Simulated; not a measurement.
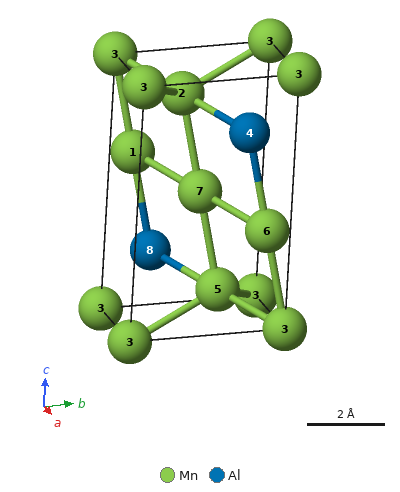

Fig. 1: The structure (ball-and-stick view of the reduced cell, seen slightly off an axis; atoms are numbered from 1 in the order of the input).

## Run report: Mn₃Al, single-point calculation (part 1 of 2)

The run: single-point calculation of Mn₃Al (Fm-3m, 8 atoms in the cell). Method and program: DFT r2SCAN, scalar-relativistic, plane waves, PAW, spin-polarised.

The structure derives from a Materials Project entry. Figures and captions count atoms from 1; the log counts them from 0 in places.

### The input
```yaml
crystal:
  lattice:
    - [-3.0873402653, -3.0873402653, 6.1746805306]
    - [-6.1746805306, -3.0873402653, 3.0873402653]
    - [-3.0873402653, -6.1746805306, 3.0873402653]
  atoms:
    - { symbol: Mn, position: [1.875, -1.125, -1.125], spin: 3.5 }
    - { symbol: Mn, position: [0.625, -0.375, -0.375], spin: 3.5 }
    - { symbol: Mn, position: [0.0, 0.0, 0.0], spin: 3.5 }
    - { symbol: Al, position: [1.25, -0.75, -0.75] }
    - { symbol: Mn, position: [2.375, -0.625, -0.625], spin: 3.5 }
    - { symbol: Mn, position: [1.125, 0.125, 0.125], spin: 3.5 }
    - { symbol: Mn, position: [0.5, 0.5, 0.5], spin: 3.5 }
    - { symbol: Al, position: [1.75, -0.25, -0.25] }
basis:
  ecutwfc: 500
  ecutrho_ratio: 4
kpoints:
  mp_grid: { grid: [8, 8, 8] }
hamiltonian:
  xc: r2scan
scf:
  occupations: { method: gaussian, width: 0.05 }
  lower_state_search: "off"
output:
  forces: true
  stress: true
  eigenvalues: true
  populations: true
magnetization:
  spin_polarized: true
```

Launch command:
```bash
dft run input.yaml --threads 2 --pin off --max-ram 5120MiB --backend cpu --events-out ev --progress --plain --runs-dir out
```

### Output
```
basis.fft_grid_basis auto: the FFT boxes are laid along the combinations [[1, 0, -1], [0, 1, -1], [0, 0, 1]] of the cell's own vectors, 4.366, 4.366 and 7.562 Å long. The dense box has 32×32×60 points. Along the cell's own vectors, as sized, it would have 60×60×60, 3.52 times as many. Of the 24 symmetry operations that the crystal satisfies within crystal.symmetry.tolerance (time reversal apart; of a slab, those that keep its plane) the dense box along the cell's own vectors carries 24, and the one as laid loses 16 of those. basis.fft_grid_basis: typed keeps the cell's own vectors: state it where this run's energies or levels are differenced outside the engine with another run's, or held beside a run that keeps those vectors.
Engine: dft, x86_64-unknown-linux-gnu
Pseudopotentials: kind: paw
Pseudopotential: Mn, paw, valence charge 15, recommended cutoff 500 eV (meta_gga), Mn.paw
Pseudopotential: Al, paw, valence charge 3, recommended cutoff 500 eV (meta_gga), Al.paw
Functional definition: r2SCAN
  parameter k0 = 0.174
  parameter k1 = 0.065
  parameter a1 = 4.9479
  exchange = r2scan_x(k0 = k0, k1 = k1, a1 = a1)
  correlation = r2scan_c
Crystal: 8 atoms, lattice volume = 117.710 Å³
Basis set: ecut = 500 eV, 2935 PW (Γ), FFT grids on a1−a3, a2−a3, a3, exchange–correlation on 128×128×240 points (64 copies of the dense FFT grid, shifted against one another)
Bands: 71, of which v1, the nominal top of the filled ones, is band 48 counted from 1 (47 counted from 0)
Symmetry: 24 space group operations
Space group: Fm-3m (ITA 225), of the structure as read, at distance tolerance 4.9e-5 Å
Magnetic group: BNS 225.116 (UNI 1618), of the structure as read, at distance tolerance 4.9e-5 Å
k-points: 65 of 512
Non-local potential: Mn, projectors of the file, l = 0: 3, l = 1: 2, l = 2: 3, l = 3: 1
Non-local potential: Al, projectors of the file, l = 0: 2, l = 1: 2, l = 2: 1
PAW form: soft (Blöchl's): semilocal exchange-correlation on the pseudo side does not see the compensation charge
PAW frozen core: Mn, regenerated for the run's functional (the file was generated under x = pbe(κ = 0.804, μ = 0.2195149727645171), c = pbe(β = 0.06672455060314922))
PAW frozen core: Al, regenerated for the run's functional (the file was generated under x = pbe(κ = 0.804, μ = 0.2195149727645171), c = pbe(β = 0.06672455060314922))
PAW one-centre angular grid: Mn, 590 points (default); XC on 160 Gauss nodes
PAW one-centre angular grid: Al, 302 points (default); XC on 160 Gauss nodes
Initial density: superposition of atomic densities (chi_scale 0.1, normalization cell)
Starting moments: Σ|m| = 21 μB on 6 of 8 sites
Initial wavefunctions: pseudopotential atomic-orbital guess
Functional: x = r2scan, c = r2scan; τ floored in thin density (d = 2e-4 eV/Å³)
iter 1 solved again at ethr=7.63e-4 eV; its pass at ethr=3.10e-3 eV (dr2=7.32e-1 eV) is discarded
SCF iter   1: F=-24504.507770 eV  HF=-24503.855755 eV  |F-HF|=6.52e-1  |Δ(HF+E_count)|=         —  Δρ=3.38e-2 (↑3.38e-2 ↓2.46e-2)  dr2=7.33e-1  dr2_τ=4.28e-2  dr2_m=8.14e-1  M=21.024 μB ∫|m|=21.794 μB  β_m=1.20  ethr=7.63e-4  ⟨swp⟩=1.8  Hψ=44638  notcnv=0
Mixer restart at iter 1: flushing history
preconditioner: auto → Kerker (q_TF=auto, 2.637 Å⁻¹)  [metal: Δε(μ)=0.003 eV  Ē_g=6.908 eV  σ=0.050 eV  W_gap=0.03  n_scr=28 (ndim 8)  ℏωp=23.7 eV  f_vac=0.000  D(μ)=10.78/eV (n_scr^D=134)]
spin=Collinear: Kerker preconditioning applied to the charge; magnetization (m = ρ↑ − ρ↓) channel mixes plain (no charge-response kernel on spin).
spin-set hold released at iteration 1 (the charge has settled, or the pull on large starting moments outlasts its swing): the magnetisation degrees of freedom join the quasi-Newton model from the next iteration; the mixer history was flushed
SCF iter   2: F=-24504.846509 eV  HF=-24504.539659 eV  |F-HF|=3.07e-1  |Δ(HF+E_count)|=   6.84e-1  Δρ=1.08e-2 (↑9.28e-3 ↓1.08e-2)  dr2=5.28e-1  dr2_τ=2.00e-3  dr2_m=7.23e-3  M=20.827 μB ∫|m|=22.303 μB  β_m=1.20  ethr=7.63e-4  ⟨swp⟩=2.5  Hψ=18978  notcnv=0  defer=3  κ⁻¹=1.0e0(r=1)
SCF iter   3: F=-24504.959105 eV  HF=-24504.814509 eV  |F-HF|=1.45e-1  |Δ(HF+E_count)|=   2.75e-1  Δρ=8.51e-3 (↑8.51e-3 ↓7.34e-3)  dr2=3.21e-1  dr2_τ=9.69e-4  dr2_m=7.76e-3  M=20.891 μB ∫|m|=22.548 μB  β_m=1.20  ethr=5.50e-4  ⟨swp⟩=2.1  Hψ=13212  notcnv=0  defer=1014  κ⁻¹=5.0e-2(r=2)
SCF iter   4: F=-24505.072535 eV  HF=-24505.049075 eV  |F-HF|=2.35e-2  |Δ(HF+E_count)|=   2.35e-1  Δρ=3.58e-3 (↑3.58e-3 ↓2.64e-3)  dr2=4.14e-2  dr2_τ=3.30e-4  dr2_m=2.46e-3  M=21.297 μB ∫|m|=23.053 μB  β_m=1.20  ethr=3.34e-4  ⟨swp⟩=2.5  Hψ=15947  notcnv=0  defer=1014  κ⁻¹=9.4e-3(r=3)
SCF iter   5: F=-24505.090517 eV  HF=-24505.085176 eV  |F-HF|=5.34e-3  |Δ(HF+E_count)|=   3.61e-2  Δρ=2.05e-3 (↑1.18e-3 ↓2.05e-3)  dr2=8.07e-3  dr2_τ=1.24e-4  dr2_m=6.02e-4  M=21.598 μB ∫|m|=23.213 μB  β_m=1.20  ethr=4.32e-5  ⟨swp⟩=2.0  Hψ=17099  notcnv=0  defer=1014  κ⁻¹=2.8e-3(r=4)
SCF iter   6: F=-24505.092154 eV  HF=-24505.090434 eV  |F-HF|=1.72e-3  |Δ(HF+E_count)|=   5.26e-3  Δρ=1.01e-3 (↑1.01e-3 ↓9.45e-4)  dr2=3.55e-3  dr2_τ=2.95e-5  dr2_m=2.53e-5  M=21.617 μB ∫|m|=23.236 μB  β_m=1.20  ethr=8.41e-6  ⟨swp⟩=2.5  Hψ=15735  notcnv=0  defer=1014  κ⁻¹=9.8e-4(r=5)
SCF iter   7: F=-24505.092639 eV  HF=-24505.092714 eV  |F-HF|=7.41e-5  |Δ(HF+E_count)|=   2.28e-3  Δρ=3.61e-4 (↑3.61e-4 ↓3.26e-4)  dr2=5.11e-4  dr2_τ=4.12e-6  dr2_m=1.03e-5  M=21.630 μB ∫|m|=23.245 μB  β_m=1.20  ethr=3.69e-6  ⟨swp⟩=2.0  Hψ=16527  notcnv=0  defer=1014  κ⁻¹=2.7e-4(r=6)
SCF iter   8: F=-24505.092741 eV  HF=-24505.092364 eV  |F-HF|=3.77e-4  |Δ(HF+E_count)|=   3.50e-4  Δρ=2.07e-4 (↑1.93e-4 ↓2.07e-4)  dr2=8.72e-5  dr2_τ=2.82e-6  dr2_m=3.01e-6  M=21.631 μB ∫|m|=23.245 μB  β_m=1.20  ethr=5.32e-7  ⟨swp⟩=2.0  Hψ=13375  notcnv=0  defer=1014  κ⁻¹=5.8e-5(r=7)
SCF iter   9: F=-24505.092808 eV  HF=-24505.092608 eV  |F-HF|=2.00e-4  |Δ(HF+E_count)|=   2.44e-4  Δρ=1.66e-4 (↑1.66e-4 ↓1.25e-4)  dr2=3.98e-5  dr2_τ=9.14e-7  dr2_m=2.03e-6  M=21.632 μB ∫|m|=23.242 μB  β_m=1.20  ethr=9.09e-8  ⟨swp⟩=2.0  Hψ=14890  notcnv=0  defer=1014  κ⁻¹=8.9e-6(r=8)
SCF iter  10: F=-24505.092835 eV  HF=-24505.092853 eV  |F-HF|=1.81e-5  |Δ(HF+E_count)|=   2.45e-4  Δρ=7.26e-5 (↑5.14e-5 ↓7.26e-5)  dr2=1.39e-5  dr2_τ=1.10e-7  dr2_m=5.76e-7  M=21.633 μB ∫|m|=23.247 μB  β_m=1.20  ethr=4.14e-8  ⟨swp⟩=2.0  Hψ=15002  notcnv=0  defer=1014  κ⁻¹=8.4e-6(r=8)
SCF iter  11: F=-24505.092835 eV  HF=-24505.092838 eV  |F-HF|=2.66e-6  |Δ(HF+E_count)|=   1.52e-5  Δρ=4.77e-5 (↑3.70e-5 ↓4.77e-5)  dr2=5.93e-6  dr2_τ=7.41e-8  dr2_m=1.27e-7  M=21.633 μB ∫|m|=23.247 μB  β_m=1.20  ethr=1.45e-8  ⟨swp⟩=2.6  Hψ=13380  notcnv=0  defer=1014  κ⁻¹=2.6e-6(r=8)
SCF iter  12: F=-24505.092841 eV  HF=-24505.092835 eV  |F-HF|=6.52e-6  |Δ(HF+E_count)|=   3.33e-6  Δρ=2.95e-5 (↑2.95e-5 ↓2.42e-5)  dr2=1.45e-6  dr2_τ=2.37e-8  dr2_m=4.69e-8  M=21.633 μB ∫|m|=23.247 μB  β_m=1.20  ethr=6.18e-9  ⟨swp⟩=2.0  Hψ=14462  notcnv=0  defer=1014  κ⁻¹=6.0e-6(r=8)
SCF iter  13: F=-24505.092842 eV  HF=-24505.092842 eV  |F-HF|=3.63e-7  |Δ(HF+E_count)|=   6.94e-6  Δρ=8.86e-6 (↑8.86e-6 ↓8.49e-6)  dr2=1.66e-7  dr2_τ=2.23e-9  dr2_m=2.20e-9  M=21.633 μB ∫|m|=23.246 μB  β_m=1.20  ethr=1.51e-9  ⟨swp⟩=2.0  Hψ=14490  notcnv=0  defer=1014  κ⁻¹=1.3e-5(r=8)
SCF iter  14: F=-24505.092842 eV  HF=-24505.092842 eV  |F-HF|=1.58e-7  |Δ(HF+E_count)|=   2.22e-7  Δρ=5.68e-6 (↑4.88e-6 ↓5.68e-6)  dr2=4.38e-8  dr2_τ=1.64e-9  dr2_m=6.16e-10  M=21.633 μB ∫|m|=23.246 μB  β_m=1.20  ethr=1.04e-10  ⟨swp⟩=9.0  Hψ=34276  notcnv=0  κ⁻¹=3.2e-6(r=8)
SCF iter  15: F=-24505.092842 eV  HF=-24505.092842 eV  |F-HF|=5.14e-9  |Δ(HF+E_count)|=   1.79e-7  Δρ=1.46e-6 (↑1.46e-6 ↓1.29e-6)  dr2=3.54e-9  dr2_τ=1.56e-10  dr2_m=2.51e-10  M=21.634 μB ∫|m|=23.246 μB  ethr=4.56e-11  ⟨swp⟩=4.1  Hψ=25351  notcnv=0
SCF 1 converged in 15 iterations: F = -24505.092842 eV  dr2 = 3.54e-9
  greatest PAW one-centre occupation: 1.004 electrons in one spin orbital (limit 2), on the Mn atom at site 6 (counted from 0), in its partial waves of l = 1
```

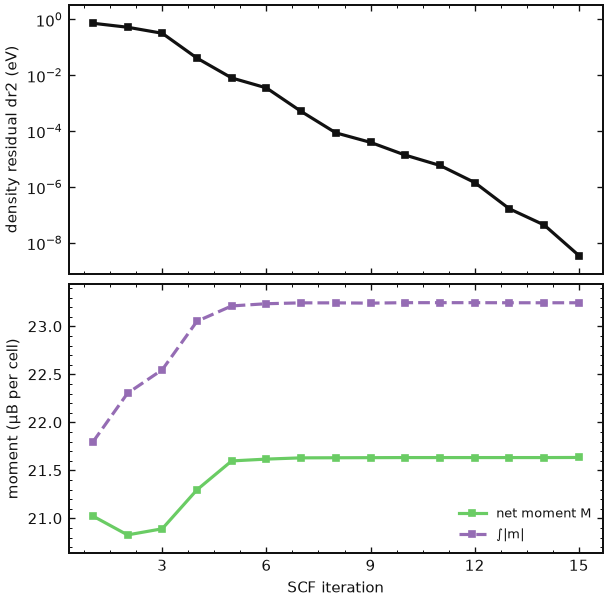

Fig. 2: Convergence of the self-consistent field: density residual dr2 and magnetic moment against the SCF iteration. The residual falls at every step. The net moment goes from 21.0 to 21.6 μB per cell.

```
this state was not tested for a lower state beside it, because the mixer in use, unlike msr1, does not test its closes by its own steps (another_mixer; see scf.mixing.algorithm and scf.lower_state_search)
SCF converged after 15 iterations
Magnetization: 21.6335 μB (58.8168 up, 37.1832 down)
Absolute magnetization: 23.2464 μB (∫|ρ↑−ρ↓|, with the PAW one-centre terms)
Spin contamination: 0.8054 ħ² per cell (⟨S²⟩ above its minimum at these occupations)
Per-site moments (μB) at R_I (Å): [(3.55904184564081, 1.10290747869901), (3.55904184564081, 1.10290747869901), (3.817364061848309, 1.10290747869901), (-0.17517834086655662, 1.10290747869901), (3.559041845640809, 1.10290747869901), (3.5590418456408095, 1.10290747869901), (3.817364061848309, 1.10290747869901), (-0.17517834086655662, 1.10290747869901)]
Free energy (F): -24505.092842 eV
Harris-Foulkes:  -24505.092842 eV  (|F-HF|=5.14e-9)
Internal energy: -24505.084871 eV  (E = F + TS)
E sigma→0 (E₀):  -24505.088857 eV
Entropy (-TS):   -0.007971 eV (-0.996 meV/atom)
Fermi energy:    13.158864 eV
```

Timing: the r2SCAN single point behind this (8 atoms in its input) took 37 s of wall time on 2 threads of AMD EPYC 9R45 (Zen 5), with a peak memory of 1.3 GiB. The host was shared with other jobs. The program was a development build.
